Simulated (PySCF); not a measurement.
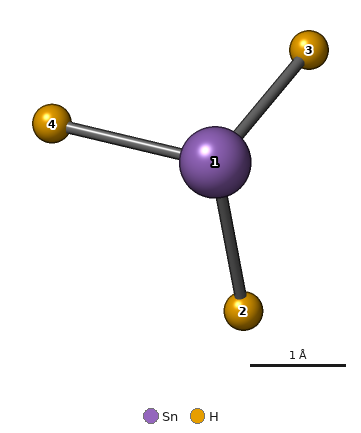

**Figure 1.** The structure (ball-and-stick view, seen on its broad side; atoms are numbered from 1 in the order of the input). Sticks mark near contacts. Bond lengths as drawn: H–Sn 1.95 Å.

**Single-point calculation, with input and output: SnH3 (charge −1)**

The run: single-point calculation of SnH3, charge −1. Method and program: RPA (PBE)/SBKJC, RKS, core potentials sbkjc (PySCF 2.14.0).

The geometry comes from this level: GFN2-xTB.

What the program printed
```
PySCF version 2.14.0

[INPUT] num. atoms = 4
[INPUT] num. electrons = 8
[INPUT] charge = -1
[INPUT] spin (= nelec alpha-beta = 2S) = 0
[INPUT] symmetry False subgroup None
[INPUT] Mole.unit = angstrom
[INPUT] Symbol           X                Y                Z      unit          X                Y                Z       unit  Magmom
[INPUT]  1 Sn    -0.006380000000   0.005730000000   0.791670000000 AA   -0.012056452675   0.010828130694   1.496039481034 Bohr   0.0
[INPUT]  2 H      1.637790000000  -0.033600000000  -0.251650000000 AA    3.094974549551  -0.063494797785  -0.475549579247 Bohr   0.0
[INPUT]  3 H     -0.786860000000   1.432510000000  -0.280410000000 AA   -1.486949898375   2.707051570701  -0.529898102589 Bohr   0.0
[INPUT]  4 H     -0.844540000000  -1.404640000000  -0.259610000000 AA   -1.595949301240  -2.654384903609  -0.490591799198 Bohr   0.0

nuclear repulsion = 3.81960706866862
number of shells = 10
number of NR pGTOs = 29
number of NR cGTOs = 14
basis = sbkjc
ecp = {'Sn': 'sbkjc'}

******** <class 'pyscf.dft.rks.RKS'> ********
method = RKS
initial guess = minao
damping factor = 0
level_shift factor = 0
DIIS = <class 'pyscf.scf.diis.CDIIS'>
diis_start_cycle = 1
diis_space = 8
diis_damp = 0
SCF conv_tol = 1e-10
SCF conv_tol_grad = None
SCF max_cycles = 50
direct_scf = True
direct_scf_tol = 1e-13
XC library pyscf.dft.libxc version 7.0.0
    S. Lehtola, C. Steigemann, M. J.T. Oliveira, and M. A.L. Marques.,  SoftwareX 7, 1–5 (2018)
XC functionals = pbe
    J. P. Perdew, K. Burke, and M. Ernzerhof.,  Phys. Rev. Lett. 77, 3865 (1996)
    J. P. Perdew, K. Burke, and M. Ernzerhof.,  Phys. Rev. Lett. 78, 1396 (1997)
    J. P. Perdew, K. Burke, and M. Ernzerhof.,  Phys. Rev. Lett. 77, 3865 (1996)
    J. P. Perdew, K. Burke, and M. Ernzerhof.,  Phys. Rev. Lett. 78, 1396 (1997)
radial grids:
    Treutler-Ahlrichs [JCP 102, 346 (1995); DOI:10.1063/1.469408] (M4) radial grids

becke partition: Becke, JCP 88, 2547 (1988); DOI:10.1063/1.454033
pruning grids: <function nwchem_prune>
grids dens level: 5
symmetrized grids: False
atomic radii adjust function: <function treutler_atomic_radii_adjust>
small_rho_cutoff = 0
Set gradient conv threshold to 1e-05
Initial guess from minao.
tot grids = 117624
init E= -4.72203925039907
  HOMO = -0.172734535957368  LUMO = 0.00124518369318829  gap/eV = 4.73423
cycle= 1 E= -5.16415005438295  delta_E= -0.442  |g|= 0.158  |ddm|= 1.66
  HOMO = 0.029565040789623  LUMO = 0.194993950779251  gap/eV = 4.50155
cycle= 2 E= -5.16626079011107  delta_E= -0.00211  |g|= 0.141  |ddm|= 0.603
  HOMO = 0.0260873631990902  LUMO = 0.184309082780798  gap/eV = 4.30543
cycle= 3 E= -5.17953469890793  delta_E= -0.0133  |g|= 0.0295  |ddm|= 0.321
  HOMO = 0.0171682569346361  LUMO = 0.178851589822968  gap/eV = 4.39963
cycle= 4 E= -5.18019201375673  delta_E= -0.000657  |g|= 0.00169  |ddm|= 0.079
  HOMO = 0.0176329311770959  LUMO = 0.179319109782754  gap/eV = 4.39971
cycle= 5 E= -5.18019454696856  delta_E= -2.53e-06  |g|= 0.000132  |ddm|= 0.00596
  HOMO = 0.0176736941522602  LUMO = 0.179337069786252  gap/eV = 4.39908
cycle= 6 E= -5.1801945606914  delta_E= -1.37e-08  |g|= 1.79e-05  |ddm|= 0.000408
  HOMO = 0.0176724399020324  LUMO = 0.179335383346585  gap/eV = 4.39907
cycle= 7 E= -5.18019456080054  delta_E= -1.09e-10  |g|= 1.18e-05  |ddm|= 5.65e-05
  HOMO = 0.0176720851555296  LUMO = 0.179335155100803  gap/eV = 4.39908
cycle= 8 E= -5.18019456090276  delta_E= -1.02e-10  |g|= 1.36e-07  |ddm|= 2.65e-05
  HOMO = 0.0176720571132696  LUMO = 0.179335132810511  gap/eV = 4.39908
cycle= 9 E= -5.18019456090277  delta_E= -3.55e-15  |g|= 7.52e-09  |ddm|= 2.06e-07
  HOMO = 0.0176720562713813  LUMO = 0.179335131649076  gap/eV = 4.39908
Extra cycle  E= -5.18019456090278  delta_E= -8.88e-15  |g|= 8.92e-09  |ddm|= 4.92e-08
converged SCF energy = -5.18019456090278
ETB for Sn: l = 0, exps = 0.09596 * 2^n , n = 0..5
ETB for Sn: l = 1, exps = 0.09596 * 2^n , n = 0..5
ETB for Sn: l = 2, exps = 0.09596 * 2^n , n = 0..5
ETB for H: l = 0, exps = 0.366384 * 2^n , n = 0..4

WARN: Even tempered Gaussians are generated as DF auxbasis for  Sn H

******** <class 'pyscf.gw.rpa.RPA'> ********
method = RPA
nocc = 4  nmo = 14
mem_avail = 1679.67  mem_blk = 0.00  auxlen = 69

******** <class 'pyscf.df.df.DF'> ********
auxbasis = auxmol.basis = {'Sn': [[0, [np.float64(3.07072), 1]], [0, [np.float64(1.53536), 1]], [0, [np.float64(0.76768), 1]], [0, [np.float64(0.38384), 1]], [0, [np.float64(0.19192), 1]], [0, [np.float64(0.09596), 1]], [1, [np.float64(3.07072), 1]], [1, [np.float64(1.53536), 1]], [1, [np.float64(0.76768), 1]], [1, [np.float64(0.38384), 1]], [1, [np.float64(0.19192), 1]], [1, [np.float64(0.09596), 1]], [2, [np.float64(3.07072), 1]], [2, [np.float64(1.53536), 1]], [2, [np.float64(0.76768), 1]], [2, [np.float64(0.38384), 1]], [2, [np.float64(0.19192), 1]], [2, [np.float64(0.09596), 1]]], 'H': [[0, [np.float64(5.862144), 1]], [0, [np.float64(2.931072), 1]], [0, [np.float64(1.465536), 1]], [0, [np.float64(0.732768), 1]], [0, [np.float64(0.366384), 1]]]}
Lowest orbital energy difference:  1.6166e-01
E(RPA) = -5.08670407799933  E_corr = -0.132190087674362  E_hf = -4.95451399032496
Final energy -5.087585955146856
```

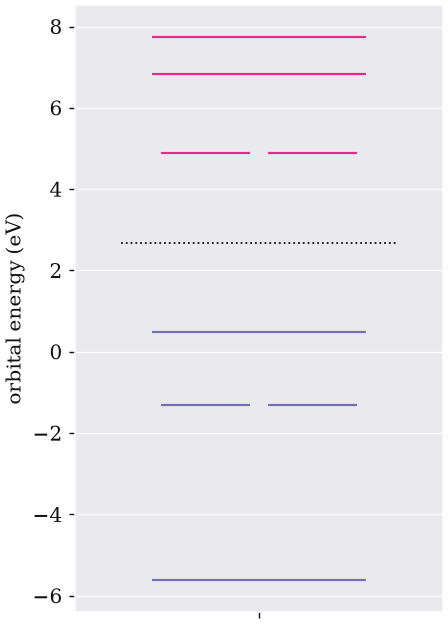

**Figure 2.** Orbital energies near the frontier (SCF reference); the dotted line parts filled from empty levels, and levels within 0.02 eV of each other stand side by side. Highest filled 0.48 eV, lowest empty 4.88 eV, 4.40 eV apart.

This output came from the following input.

The input (input.py)
```python
from pyscf import gto, dft
from pyscf.gw.rpa import RPA

mol = gto.M(
    atom='''
Sn  -0.006380   0.005730   0.791670
H    1.637790  -0.033600  -0.251650
H   -0.786860   1.432510  -0.280410
H   -0.844540  -1.404640  -0.259610
''',
    ecp={'Sn': 'sbkjc'},
    charge=-1,
    spin=0,
    basis='sbkjc',
    max_memory=1860,
    verbose=4,
)

mf = dft.RKS(mol, xc='pbe')
mf.grids.level = 5
mf.conv_tol = 1e-10
mf.kernel()
if not mf.converged:
    mf = mf.newton().run(mf.mo_coeff, mf.mo_occ)

rpa = RPA(mf)
rpa.kernel()
e_exx = mf.to_hf().energy_tot(mf.make_rdm1())
e_final = e_exx + rpa.e_corr
print('Final energy', e_final)
```

Launched with:
```bash
OMP_NUM_THREADS=1 python input.py
```

Key numbers

- outcome: converged
- total energy: −5.087586 hartree
- SCF energy: −5.180195 hartree
- correlation energy: −0.132190 hartree
- basis functions: 14
- HOMO of the SCF reference: 0.48 eV
- LUMO of the SCF reference: 4.88 eV
- hardware: 1 thread of AMD EPYC (Zen 3), 16 GiB of memory available, shared host
- wall time: 3.3 s
- peak memory: 0.16 GiB

Remarks

The record of the run, not the program, notes: dipole of an ion depends on the origin.
